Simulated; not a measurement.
# GaP: W on a Ga site, part 3 of 4

Aim: put W on a Ga site into a supercell of GaP, relax it, and see where its spin, its levels and any extra charge sit.

DFT PBE, scalar-relativistic, plane waves, PAW. Earlier steps stand in the parts before.

### 4 The neutral defect

File input.yaml:

```yaml
crystal:
  lattice:
    - [0.0, 8.17575, 8.17575]
    - [8.17575, 0.0, 8.17575]
    - [8.17575, 8.17575, 0.0]
  atoms:
    - { symbol: W, position: [-4.41525e-05, 7.2987e-06, 8.11336e-05], spin: 0.34 }
    - { symbol: Ga, position: [-0.0007272082, -0.0006868674, 0.3346249506] }
    - { symbol: Ga, position: [-0.000775022, -0.0007057724, 0.6669677273] }
    - { symbol: Ga, position: [-0.0006999132, 0.3345600822, -0.0006028143] }
    - { symbol: Ga, position: [-0.0003512707, 0.3334884076, 0.3335077196] }
    - { symbol: Ga, position: [-0.0007489772, 0.3345870988, 0.6669353849] }
    - { symbol: Ga, position: [-0.0007762663, 0.6669200305, -0.0006472468] }
    - { symbol: Ga, position: [-0.0007567368, 0.666842295, 0.3346568522] }
    - { symbol: Ga, position: [-0.0001183661, 0.6667365507, 0.6667633272] }
    - { symbol: Ga, position: [0.3344974179, -0.0006733277, -0.0006120897] }
    - { symbol: Ga, position: [0.3334067412, -0.000262064, 0.3334820743] }
    - { symbol: Ga, position: [0.3345166481, -0.0006824474, 0.6669273191] }
    - { symbol: Ga, position: [0.3333723725, 0.333438354, -0.0001948119] }
    - { symbol: Ga, position: [0.3333912587, 0.3334488087, 0.3335481536] }
    - { symbol: Ga, position: [0.3332870913, 0.3333420931, 0.6667626089] }
    - { symbol: Ga, position: [0.3345332667, 0.6669088666, -0.0006543894] }
    - { symbol: Ga, position: [0.3332812542, 0.6666756434, 0.3334150225] }
    - { symbol: Ga, position: [0.3332956519, 0.6666824358, 0.666737344] }
    - { symbol: Ga, position: [0.6667948396, -0.0006779905, -0.000595267] }
    - { symbol: Ga, position: [0.6668041818, -0.0006984263, 0.334632194] }
    - { symbol: Ga, position: [0.6666773297, -5.24572e-05, 0.6667378275] }
    - { symbol: Ga, position: [0.6668025025, 0.3345885751, -0.0006208841] }
    - { symbol: Ga, position: [0.6666469257, 0.3333297186, 0.3334048495] }
    - { symbol: Ga, position: [0.6666220492, 0.3333326157, 0.6667644963] }
    - { symbol: Ga, position: [0.6666300372, 0.6666635866, 4.04293e-05] }
    - { symbol: Ga, position: [0.6666201519, 0.666681247, 0.3334163213] }
    - { symbol: Ga, position: [0.6666205193, 0.6666799335, 0.6668162724] }
    - { symbol: P, position: [0.0817490687, 0.0818499358, 0.0818637912], spin: 0.2 }
    - { symbol: P, position: [0.0825953796, 0.0826606154, 0.4174693805] }
    - { symbol: P, position: [0.0817631334, 0.0818662331, 0.7546646993], spin: 0.2 }
    - { symbol: P, position: [0.0825819165, 0.417445116, 0.0827092454] }
    - { symbol: P, position: [0.0825964245, 0.417373196, 0.4174599331] }
    - { symbol: P, position: [0.083641041, 0.4167855525, 0.7498699225] }
    - { symbol: P, position: [0.0817381208, 0.7545963714, 0.0819406289], spin: 0.2 }
    - { symbol: P, position: [0.0836395794, 0.749818711, 0.4168030623] }
    - { symbol: P, position: [0.0836442059, 0.7498266111, 0.7498666929] }
    - { symbol: P, position: [0.4173480982, 0.0826341589, 0.0826860609] }
    - { symbol: P, position: [0.4173186733, 0.0826395342, 0.4174544134] }
    - { symbol: P, position: [0.4167309984, 0.0836985451, 0.7498489738] }
    - { symbol: P, position: [0.4172721619, 0.4173822047, 0.0827468912] }
    - { symbol: P, position: [0.4166668775, 0.4167035025, 0.4168006431] }
    - { symbol: P, position: [0.4166427645, 0.4166964884, 0.7500187468] }
    - { symbol: P, position: [0.4166656812, 0.74980777, 0.0837826359] }
    - { symbol: P, position: [0.4166468317, 0.7499564695, 0.4167531779] }
    - { symbol: P, position: [0.4166519387, 0.749822212, 0.7498880577] }
    - { symbol: P, position: [0.7545442934, 0.0818199915, 0.081900564], spin: 0.2 }
    - { symbol: P, position: [0.7497775417, 0.0837028206, 0.416774334] }
    - { symbol: P, position: [0.7497456784, 0.0836930639, 0.7498773037] }
    - { symbol: P, position: [0.7497771351, 0.4166866316, 0.0837868871] }
    - { symbol: P, position: [0.7498652944, 0.4167117273, 0.4167855106] }
    - { symbol: P, position: [0.749744654, 0.4167126836, 0.7499040309] }
    - { symbol: P, position: [0.7497155491, 0.7497934399, 0.0837618393] }
    - { symbol: P, position: [0.749727882, 0.7497820925, 0.4168724732] }
    - { symbol: P, position: [0.749950173, 0.7500133215, 0.7500908487] }
magnetization:
  spin_polarized: true
basis:
  ecutwfc: 420
  fft_grid_basis: typed
kpoints:
  mp_grid: { grid: [1, 1, 1] }
hamiltonian:
  xc: pbe
  pseudopotentials: { kind: paw }
scf:
  occupations: { method: gaussian, width: 0.05 }
output:
  forces: true
  stress: false
  eigenvalues: true
  bader: true
  write_density: true
  volumetric_format: npy
  populations: true
```

Started as:

```
$ dft run input.yaml --threads 8 --pin off --max-ram 16384MiB --backend cpu --events-out ev --progress --plain --runs-dir out
```

Standard output, shortened:

```text
Warning: RAYON_NUM_THREADS=8 ignored (pool sized by the plan → 8); use --threads N
[...]
Pseudopotentials: kind: paw
Pseudopotential: W, paw, valence charge 14, recommended cutoff 420 eV (normal), W.paw
Pseudopotential: Ga, paw, valence charge 13, recommended cutoff 420 eV (normal), Ga.paw
Pseudopotential: P, paw, valence charge 5, recommended cutoff 420 eV (normal), P.paw
Functional definition: PBE
[...]
Crystal: 54 atoms, lattice volume = 1092.981 Å³
[...]
    43      P     -0.9164     0.0021     0.0001
    44      P     -0.9116     0.0021     0.0102
    45      P     -0.8505     0.0002     0.0301
    46      P     -0.9116     0.0021     0.0102
    47      P     -0.9116     0.0021     0.0102
    48      P     -0.9116     0.0021     0.0102
    49      P     -0.9164     0.0021     0.0001
    50      P     -0.9116     0.0021     0.0102
    51      P     -0.9117     0.0021     0.0102
    52      P     -0.9117     0.0021     0.0102
    53      P     -0.9167     0.0021    -0.0013
  estimated error of the sums over rays = 5.7e-4 e
```

Run time: 2.8 min. Hardware: 8 threads of Intel Xeon Platinum 8259CL at 2.50GHz (Skylake/Cascade Lake), shared host; peak memory 2.3 GiB.

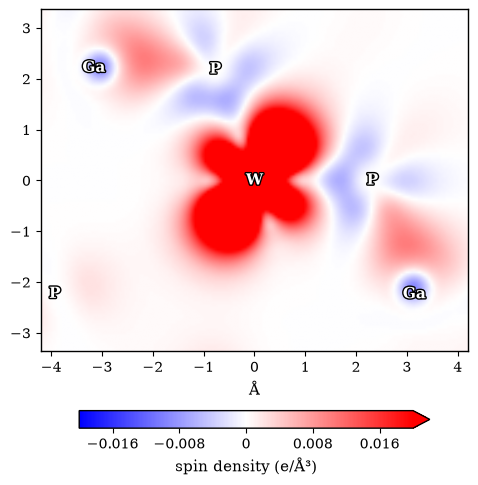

Spin density (up less down): a map on a plane through the defect site (centre) and two of its neighbours.

What does the spin density show?

The supercell carries 1.0 μB.
The unpaired spin is localised: about 70 % lies on the atoms within 3.2 Å of the site, which are 10 % of all atoms; mostly on the W atom at the site (50 %).

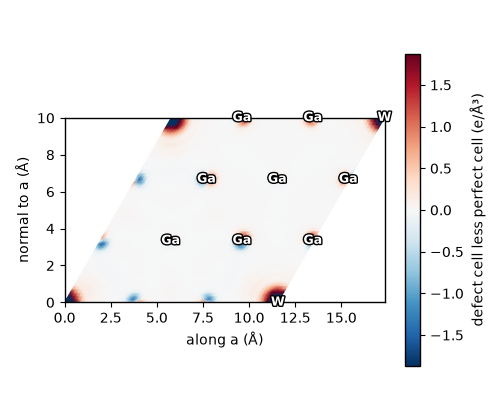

Density of the defect cell less that of the perfect one in a lattice plane of the grid's cell (edges 11.56 and 11.56 Å, at 0.000 of the third edge), which holds W and Ga; moved atoms show as pairs of gain and loss.

### 5 Energy-resolved densities of the defect cell

File input.yaml:

```yaml
crystal:
  lattice:
    - [0.0, 8.17575, 8.17575]
    - [8.17575, 0.0, 8.17575]
    - [8.17575, 8.17575, 0.0]
  atoms:
    - { symbol: W, position: [-4.41525e-05, 7.2987e-06, 8.11336e-05], spin: 0.34 }
    - { symbol: Ga, position: [-0.0007272082, -0.0006868674, 0.3346249506], spin: 0.01 }
    - { symbol: Ga, position: [-0.000775022, -0.0007057724, 0.6669677273], spin: 0.01 }
    - { symbol: Ga, position: [-0.0006999132, 0.3345600822, -0.0006028143], spin: 0.01 }
    - { symbol: Ga, position: [-0.0003512707, 0.3334884076, 0.3335077196] }
    - { symbol: Ga, position: [-0.0007489772, 0.3345870988, 0.6669353849], spin: 0.01 }
    - { symbol: Ga, position: [-0.0007762663, 0.6669200305, -0.0006472468], spin: 0.01 }
    - { symbol: Ga, position: [-0.0007567368, 0.666842295, 0.3346568522], spin: 0.01 }
    - { symbol: Ga, position: [-0.0001183661, 0.6667365507, 0.6667633272] }
    - { symbol: Ga, position: [0.3344974179, -0.0006733277, -0.0006120897], spin: 0.01 }
    - { symbol: Ga, position: [0.3334067412, -0.000262064, 0.3334820743] }
    - { symbol: Ga, position: [0.3345166481, -0.0006824474, 0.6669273191], spin: 0.01 }
    - { symbol: Ga, position: [0.3333723725, 0.333438354, -0.0001948119] }
    - { symbol: Ga, position: [0.3333912587, 0.3334488087, 0.3335481536] }
    - { symbol: Ga, position: [0.3332870913, 0.3333420931, 0.6667626089] }
    - { symbol: Ga, position: [0.3345332667, 0.6669088666, -0.0006543894], spin: 0.01 }
    - { symbol: Ga, position: [0.3332812542, 0.6666756434, 0.3334150225] }
    - { symbol: Ga, position: [0.3332956519, 0.6666824358, 0.666737344] }
    - { symbol: Ga, position: [0.6667948396, -0.0006779905, -0.000595267], spin: 0.01 }
    - { symbol: Ga, position: [0.6668041818, -0.0006984263, 0.334632194], spin: 0.01 }
    - { symbol: Ga, position: [0.6666773297, -5.24572e-05, 0.6667378275] }
    - { symbol: Ga, position: [0.6668025025, 0.3345885751, -0.0006208841], spin: 0.01 }
    - { symbol: Ga, position: [0.6666469257, 0.3333297186, 0.3334048495] }
    - { symbol: Ga, position: [0.6666220492, 0.3333326157, 0.6667644963] }
    - { symbol: Ga, position: [0.6666300372, 0.6666635866, 4.04293e-05] }
    - { symbol: Ga, position: [0.6666201519, 0.666681247, 0.3334163213] }
    - { symbol: Ga, position: [0.6666205193, 0.6666799335, 0.6668162724] }
    - { symbol: P, position: [0.0817490687, 0.0818499358, 0.0818637912] }
    - { symbol: P, position: [0.0825953796, 0.0826606154, 0.4174693805] }
    - { symbol: P, position: [0.0817631334, 0.0818662331, 0.7546646993] }
    - { symbol: P, position: [0.0825819165, 0.417445116, 0.0827092454] }
    - { symbol: P, position: [0.0825964245, 0.417373196, 0.4174599331] }
    - { symbol: P, position: [0.083641041, 0.4167855525, 0.7498699225] }
    - { symbol: P, position: [0.0817381208, 0.7545963714, 0.0819406289] }
    - { symbol: P, position: [0.0836395794, 0.749818711, 0.4168030623] }
    - { symbol: P, position: [0.0836442059, 0.7498266111, 0.7498666929] }
    - { symbol: P, position: [0.4173480982, 0.0826341589, 0.0826860609] }
    - { symbol: P, position: [0.4173186733, 0.0826395342, 0.4174544134] }
    - { symbol: P, position: [0.4167309984, 0.0836985451, 0.7498489738] }
    - { symbol: P, position: [0.4172721619, 0.4173822047, 0.0827468912] }
    - { symbol: P, position: [0.4166668775, 0.4167035025, 0.4168006431] }
    - { symbol: P, position: [0.4166427645, 0.4166964884, 0.7500187468] }
    - { symbol: P, position: [0.4166656812, 0.74980777, 0.0837826359] }
    - { symbol: P, position: [0.4166468317, 0.7499564695, 0.4167531779] }
    - { symbol: P, position: [0.4166519387, 0.749822212, 0.7498880577] }
    - { symbol: P, position: [0.7545442934, 0.0818199915, 0.081900564] }
    - { symbol: P, position: [0.7497775417, 0.0837028206, 0.416774334] }
    - { symbol: P, position: [0.7497456784, 0.0836930639, 0.7498773037] }
    - { symbol: P, position: [0.7497771351, 0.4166866316, 0.0837868871] }
    - { symbol: P, position: [0.7498652944, 0.4167117273, 0.4167855106] }
    - { symbol: P, position: [0.749744654, 0.4167126836, 0.7499040309] }
    - { symbol: P, position: [0.7497155491, 0.7497934399, 0.0837618393] }
    - { symbol: P, position: [0.749727882, 0.7497820925, 0.4168724732] }
    - { symbol: P, position: [0.749950173, 0.7500133215, 0.7500908487] }
magnetization:
  spin_polarized: true
basis:
  ecutwfc: 420
  fft_grid_basis: typed
kpoints:
  mp_grid: { grid: [1, 1, 1] }
hamiltonian:
  xc: pbe
  pseudopotentials: { kind: paw }
scf:
  occupations: { method: gaussian, width: 0.05 }
  n_extra_bands: 20
output:
  forces: true
  stress: false
  eigenvalues: true
  bader: false
  write_density: false
  volumetric_format: npy
  populations: true
  band_densities:
    - { e_range: [-0.25, 0.25] }
    - { e_range: [-1.2, 0.0] }
    - { e_range: [0.0, 1.2] }
    - { e_range: [-0.03, 0.03] }
    - { e_range: [-0.32, -0.25] }
    - { e_range: [-0.71, -0.64] }
    - { e_range: [1.04, 1.39] }
  dos:
    e_range: [-30, 8]
    de: 0.02
    method: { smearing: { sigma: 0.03, scheme: gaussian } }
    projected: { site_lists: { Ga: [Ga], P: [P], W: [W] } }
checkpoint:
  read: start.run
  write: ck
  compress: false
  write_wavefunctions: false
  write_every: 100000
```

Started as:

```
$ dft run input.yaml --threads 8 --pin off --max-ram 16384MiB --backend cpu --events-out ev --progress --plain --runs-dir out
```

Standard output, shortened:

```text
Warning: the band count 264 (scf.n_extra_bands) hosts the net moment |M| = 0.4600 μB (N_el = 487) but caps the reachable moment at 2·n_bands − N_el = 41.0000 μB, below the 298 bands that the automatic rule leaves for it — a moment growing past the seed, or the majority channel's smearing [...]
Warning: checkpoint.read: spin seed differs: saved 07ed5d17eeb2…, current 0e3bb1b5c850…; the loaded state replaces the seed-built initial guess (but the starting_ns of a DFT+U solve that opens without the state's occupation matrices), so the run may converge into the producing seed's [...]
Warning: RAYON_NUM_THREADS=8 ignored (pool sized by the plan → 8); use --threads N
[...]
    52      P      5.0420     0.0096
    53      P      5.0472    -0.0006
  spilling = 0.002937 (of n_electrons = 487.000000)
--- Band densities, each state counted as filled ---
  window                                       electrons  max residual (eV)  cut levels
  e_range: [-0.25, 0.25]             0.000000 + 2.000000             3.6e-6           0
  e_range: [-1.2, 0]                 5.000000 + 5.000000             4.0e-6           0
  e_range: [0, 1.2]                  4.000000 + 4.000000             1.0e-6           0
  e_range: [-0.03, 0.03]             0.000000 + 2.000000             3.6e-6           0
  e_range: [-0.32, -0.25]            2.000000 + 0.000000             3.5e-6           0
  e_range: [-0.71, -0.64]            3.000000 + 3.000000             4.0e-6           0
  e_range: [1.04, 1.39]            14.000000 + 14.000000             3.4e-6           0
```

Wall time 17 s (8 threads of Intel Xeon Platinum 8259CL at 2.50GHz (Skylake/Cascade Lake), shared host); peak memory 3 GiB.

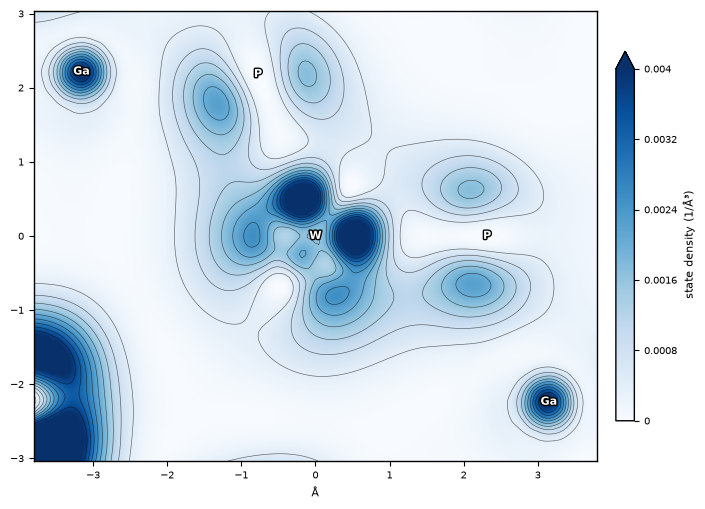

Density of the Kohn–Sham states between −0.71 and −0.64 eV from the Fermi level, scaled to one electron: a map on a plane through the defect site (centre) and two of its neighbours.

Is this a localised defect state, and where does it sit?

The state is spread through the supercell, as for a shallow or band-like state: under 10 % lies on the atoms within 3.2 Å of the site, which are 10 % of all atoms.
Its character is P 3p (85 %) and Ga 4p (10 %).
The window holds 6 spin-orbitals, filled.
The perfect supercell's gap is 1.7 eV at this level.

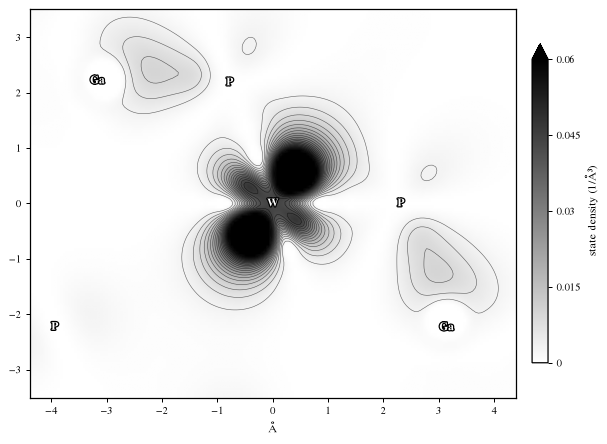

Density of the Kohn–Sham states between −0.32 and −0.25 eV from the Fermi level, scaled to one electron: a map on a plane through the defect site (centre) and two of its neighbours.

Is this a localised defect state, and where does it sit?

The state is localised: about 60 % lies on the atoms within 3.2 Å of the site, which are 10 % of all atoms; mostly on the W atom at the site (35 %) and four P atoms 2.3 Å from the site (25 % together).
Its character is W 5d (50 %), Ga 4p (20 %) and P 3p (15 %).
The window holds 2 spin-orbitals, filled, all of one spin.
The perfect supercell's gap is 1.7 eV at this level.

(Continued in part 4 of 4.)
